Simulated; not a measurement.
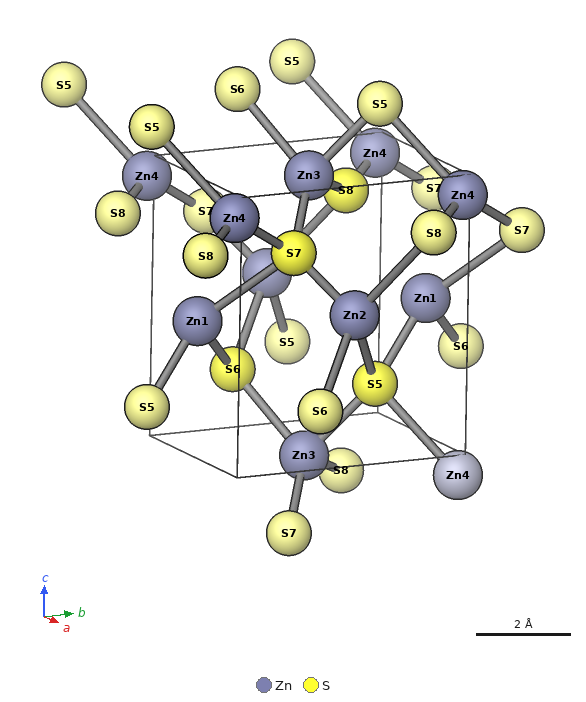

Figure 1. The input geometry (ball-and-stick view of the cell of the calculation, set on other vectors, seen slightly off an axis; neighbours outside the cell are drawn fainter; atoms are numbered from 1 in the order of the input). An atom can appear more than once, as a periodic image.

**Single-point calculation, with input and output: ZnS**

System: ZnS (P1, 8 atoms in the cell).
Method: DFT PBE, scalar-relativistic, plane waves, PAW, no spin polarisation.

The structure derives from an entry of the Crystallography Open Database. It belongs to a series of runs on one base structure; here: all atoms moved at random (sigma 0.22 A a component), cell strained at random (sigma 0.05). Figures and captions count atoms from 1; the log counts them from 0 in places.

The input
```yaml
crystal:
  lattice:
    - [5.2659362175, -0.0162043957, 0.050987657]
    - [0.0162043957, -4.8583540894, 0.1188248063]
    - [-0.050987657, 0.1188248063, -6.161423473]
  atoms:
    - { symbol: Zn, position: [-0.0184405505, 0.5678103034, 0.5041777638] }
    - { symbol: Zn, position: [0.5193693366, -0.0407947405, 0.4685483921] }
    - { symbol: Zn, position: [0.4651419787, 0.5542901338, 0.025502159] }
    - { symbol: Zn, position: [-0.0158444043, -0.0395257233, 0.0771472878] }
    - { symbol: S, position: [0.7233685553, 0.6773979442, 0.7725285514] }
    - { symbol: S, position: [0.2732783941, 0.2236381736, 0.7517864978] }
    - { symbol: S, position: [0.299934403, 0.8228619831, 0.2492324356] }
    - { symbol: S, position: [0.753192287, 0.2343219257, 0.1510769125] }
basis:
  ecutwfc: 420
kpoints:
  mp_grid: { grid: [6, 6, 6] }
hamiltonian:
  xc: pbe
scf:
  occupations: { method: gaussian, width: 0.05 }
output:
  forces: true
  stress: true
  eigenvalues: true
```

Run as:
```bash
dft run input.yaml --threads 2 --pin off --max-ram 5120MiB --backend cpu --events-out ev --progress --plain --runs-dir out
```

Log
```
Engine: dft, aarch64-unknown-linux-gnu
Pseudopotentials: kind: paw
Pseudopotential: Zn, paw, valence charge 12, recommended cutoff 420 eV (normal), Zn.paw
Pseudopotential: S, paw, valence charge 6, recommended cutoff 420 eV (normal), S.paw
Functional definition: PBE
  parameter kappa = 0.804
  parameter beta = 0.06672455060314922
  exchange = pbe_x(kappa = kappa, mu = beta*pi^2/3)
  correlation = pbe_c(beta = beta)
Crystal: 8 atoms, lattice volume = 157.544 Å³
Basis set: ecut = 420 eV, 3073 PW (Γ), exchange–correlation on 72×72×90 points (8 copies of the dense FFT grid, shifted against one another)
Bands: 44, of which v1, the nominal top of the filled ones, is band 36 counted from 1 (35 counted from 0)
Symmetry: 1 space group operations
Space group: P1 (ITA 1), of the structure as read, at distance tolerance 5.4e-5 Å
k-points: 112 of 216 (time reversal used)
Non-local potential: Zn, projectors of the file, l = 0: 2, l = 1: 2, l = 2: 3, l = 3: 1
Non-local potential: S, projectors of the file, l = 0: 2, l = 1: 2, l = 2: 2
PAW form: soft (Blöchl's): semilocal exchange-correlation on the pseudo side does not see the compensation charge
PAW one-centre angular grid: Zn, 590 points (default); XC on 64 Gauss nodes
PAW one-centre angular grid: S, 110 points (default); XC on 64 Gauss nodes
Initial density: superposition of atomic densities (neutral atoms: chi_scale 0, normalization atom), corrected by the library's trained network
Initial wavefunctions: pseudopotential atomic-orbital guess
Functional: x = pbe(κ = 0.804, μ = 0.2195149727645171), c = pbe(β = 0.06672455060314922)
SCF iter   1: F=—  HF=-16883.679538 eV  |F-HF|=—  |Δ(HF+E_count)|=         —  Δρ=2.60e-3  dr2=2.36e-2  ethr=1.77e-3  ⟨swp⟩=7.6  Hψ=23398  notcnv=0  defer=57
preconditioner: auto → Resta (q_TF=auto, 2.394 Å⁻¹)  ε∞=6.8  [insulator: Δε(μ)=0.315 eV  Ē_g=10.399 eV  σ=0.050 eV  W_gap=1.00  n_scr=36 (ndim 8)  ℏωp=25.1 eV  f_vac=0.022  D(μ)=0.00/eV (n_scr^D=0)  ε∞_Penn≈6.8]
SCF iter   2: F=—  HF=-16883.672793 eV  |F-HF|=—  |Δ(HF+E_count)|=   6.75e-3  Δρ=1.28e-3  dr2=5.13e-3  ethr=3.28e-5  ⟨swp⟩=2.4  Hψ=7220  notcnv=0  defer=117
SCF iter   3: F=—  HF=-16883.672169 eV  |F-HF|=—  |Δ(HF+E_count)|=   6.24e-4  Δρ=7.67e-4  dr2=1.26e-3  ethr=7.12e-6  ⟨swp⟩=2.0  Hψ=7769  notcnv=0  defer=13
automatic band count: iteration 3 solves 43 bands in place of 44: the levels show a gap, and the empty bands left out lie too high to hold charge; the band table lists the bands solved (type scf.n_extra_bands for more)
SCF iter   4: F=—  HF=-16883.671951 eV  |F-HF|=—  |Δ(HF+E_count)|=   2.18e-4  Δρ=3.82e-4  dr2=2.69e-4  ethr=1.75e-6  ⟨swp⟩=2.0  Hψ=8229  notcnv=0  defer=13
SCF iter   5: F=—  HF=-16883.671898 eV  |F-HF|=—  |Δ(HF+E_count)|=   5.30e-5  Δρ=1.31e-4  dr2=4.02e-5  ethr=3.74e-7  ⟨swp⟩=2.0  Hψ=7885  notcnv=0  defer=13
SCF iter   6: F=—  HF=-16883.671996 eV  |F-HF|=—  |Δ(HF+E_count)|=   9.84e-5  Δρ=4.41e-5  dr2=3.39e-6  ethr=5.59e-8  ⟨swp⟩=2.0  Hψ=8350  notcnv=0  defer=13
SCF iter   7: F=—  HF=-16883.671999 eV  |F-HF|=—  |Δ(HF+E_count)|=   2.90e-6  Δρ=3.84e-5  dr2=1.50e-6  ethr=4.70e-9  ⟨swp⟩=2.0  Hψ=8574  notcnv=0  defer=13
SCF iter   8: F=—  HF=-16883.671998 eV  |F-HF|=—  |Δ(HF+E_count)|=   4.08e-7  Δρ=1.20e-5  dr2=2.07e-7  ethr=2.08e-9  ⟨swp⟩=2.0  Hψ=8307  notcnv=0  defer=13
SCF iter   9: F=-16883.671999 eV  HF=-16883.671999 eV  |F-HF|=2.32e-8  |Δ(HF+E_count)|=   2.24e-7  Δρ=3.49e-6  dr2=2.39e-8  ethr=1.39e-10  ⟨swp⟩=7.6  Hψ=19274  notcnv=0
SCF 1 converged in 9 iterations: F = -16883.671999 eV  dr2 = 2.39e-8
  greatest PAW one-centre occupation: 0.986 electrons in one spin orbital (limit 2), on the Zn atom at site 0 (counted from 0), in its partial waves of l = 2
SCF converged after 9 iterations
Free energy (F): -16883.671999 eV
Harris-Foulkes:  -16883.671999 eV  (|F-HF|=2.32e-8)
Internal energy: -16883.671995 eV  (E = F + TS)
E sigma→0 (E₀):  -16883.671997 eV
Entropy (-TS):   -0.000003 eV (-0.000 meV/atom)
Fermi energy:    6.681268 eV
--- Per-component energies (eV) ---
  E_band       = -7.633845
  E_kinetic    = 961.087654
  E_local      = -8392.673890  (includes V_loc(G=0)·N_el)
  E_nonlocal   = 2569.762789
  E_hartree    = 3508.144989
  E_xc         = -940.472888
  E_vxc        = -561.699627  (∫ρ·V_xc dr)
  E_paw        = -9709.259304  (= ΣΔE_a)
  E_vpaw       = -1600.400320  (= ΣTr[D̂ρ^β])
  E_aug_tail   = -0.001442  (compensation charges beyond the density's cutoff)
  E_ewald      = -4880.259904
  E_smearing   = -0.000003  (= −TS)
  E_closure    = -0.000000  (closes the sum)
  Σ components = -16883.671999   (vs F -16883.671999, Δ=0.00e0)
--- Forces (eV/Å), atoms counted from 1 ---
  atom   1  Zn     1.08454047     1.54624350    -0.00999918
  atom   2  Zn     4.58104712    -3.59096248    -6.99151952
  atom   3  Zn    -0.02064052     2.84801639     2.14509952
  atom   4  Zn     3.62534529     4.38193488     4.44390063
  atom   5  S      1.21976112    -1.83469919     1.40218861
  atom   6  S     -0.71391021    -0.34287494     0.86607893
  atom   7  S     -4.93346718     3.24974138     2.40940142
  atom   8  S     -4.84268821    -6.25742505    -4.26511599
  max |Σ_I F_I| component: 3.44e-5 eV/Å
--- Stress (GPa, compression-positive) ---
       21.476533       6.965591      -2.355841
        6.965591      13.669701       7.415712
       -2.355841       7.415711       5.241667
  P = ⅓ Tr σ = 13.4626 GPa (134.626 kbar)
--- Band table (eV; the first three rows and the last of 112) ---
  k-point 0: bands = ["-8.7605", "-6.9651", "-6.2089", "-4.6591", "-2.4813", "-1.8717", "-1.7070", "-1.6336", "-1.3391", "-1.2421", "-1.1175", "-1.0184", "-0.9800", "-0.8881", "-0.8548", "-0.7827", "-0.7225", "-0.6492", "-0.6181", "-0.4376", "-0.4149", "-0.3782", "-0.3615", "-0.2978", "0.5617", "0.9542", "2.0696", "2.9935", "3.1835", "3.4747", "4.3282", "4.3920", "4.6550", "5.5419", "6.2102", "6.4632", "6.7862", "8.2083", "8.4622", "9.4298", "9.8778", "10.0361", "11.4644"]
  k-point 1: bands = ["-8.7489", "-6.9694", "-6.2313", "-4.6671", "-2.4770", "-1.8648", "-1.7118", "-1.6324", "-1.3376", "-1.2532", "-1.1251", "-1.0196", "-0.9792", "-0.8948", "-0.8559", "-0.8010", "-0.7250", "-0.6496", "-0.5947", "-0.4393", "-0.4084", "-0.3792", "-0.3580", "-0.2818", "0.7036", "0.9965", "2.0955", "2.8582", "3.1277", "3.5087", "4.1344", "4.4468", "4.6797", "5.1039", "6.1493", "6.4290", "7.2269", "8.3636", "8.8493", "9.5708", "9.9845", "10.2399", "11.4168"]
  k-point 2: bands = ["-8.7248", "-6.9792", "-6.2756", "-4.6821", "-2.4689", "-1.8508", "-1.7264", "-1.6226", "-1.3356", "-1.2748", "-1.1348", "-1.0209", "-0.9813", "-0.9216", "-0.8667", "-0.7827", "-0.7318", "-0.6588", "-0.5717", "-0.4447", "-0.3986", "-0.3829", "-0.3394", "-0.2490", "0.8463", "1.2858", "2.1626", "2.6562", "3.0135", "3.4113", "3.8332", "4.3841", "4.5984", "4.7904", "6.0193", "6.3388", "7.9797", "8.7824", "9.6184", "9.8913", "10.1330", "10.6980", "11.4093"]
  k-point 111: bands = ["-8.5411", "-6.9737", "-6.2767", "-4.8048", "-2.4777", "-1.8523", "-1.6518", "-1.4263", "-1.3739", "-1.2656", "-1.1050", "-1.0348", "-0.9558", "-0.8504", "-0.8298", "-0.7232", "-0.6862", "-0.6502", "-0.5658", "-0.5520", "-0.4260", "-0.3935", "-0.3540", "-0.3204", "-0.0806", "0.5799", "1.1279", "2.0235", "3.5565", "3.6810", "4.5128", "5.0990", "5.3084", "5.5930", "6.2789", "6.5521", "7.3667", "8.2904", "8.8615", "9.2570", "10.8443", "11.3885", "11.8962"]
```

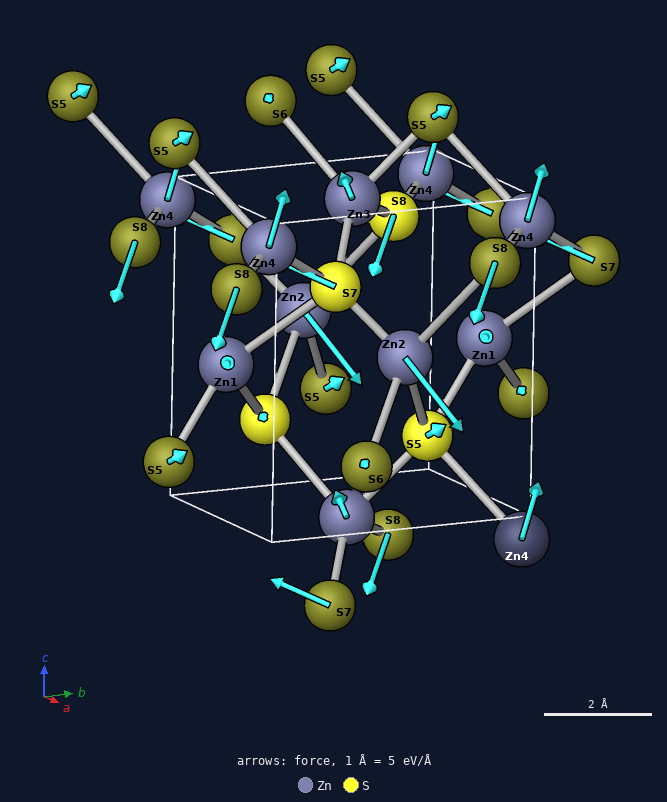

Figure 2. Forces on the atoms as teal arrows (ball-and-stick view of the cell of the calculation, set on other vectors, seen slightly off an axis; neighbours outside the cell are drawn fainter; atoms are numbered from 1 in the order of the input). The largest act on Zn2 (9.10 eV/Å); S8 (8.99 eV/Å); Zn4 (7.22 eV/Å); S7 (6.38 eV/Å), among others. The geometry is not a stationary point of this energy.

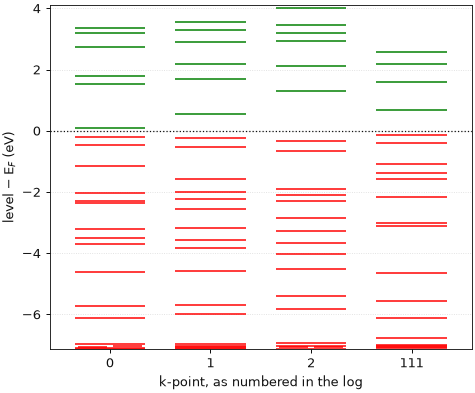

Figure 3. Kohn–Sham levels near the Fermi level (dotted) at the few k-points that the log prints; levels within 0.02 eV of each other stand side by side. Among these points the highest filled and lowest empty levels are 0.23 eV apart, which is the gap on the mesh.

Results in brief

- outcome: converged
- space group (tolerance 0.01 Å): P1 (1)
- electrons treated: 72
- free energy: −16883.6720 eV
- Fermi energy: 6.681 eV
- gap on the k-point mesh: 0.23 eV
- pressure: 13.46 GPa
- largest force (length of the vector): 9.097 eV/Å
- hardware: 2 threads of Arm Neoverse V2, 24 GiB of memory available, shared host
- wall time: 48 s (CPU time 96 s)
- peak memory: 0.75 GiB
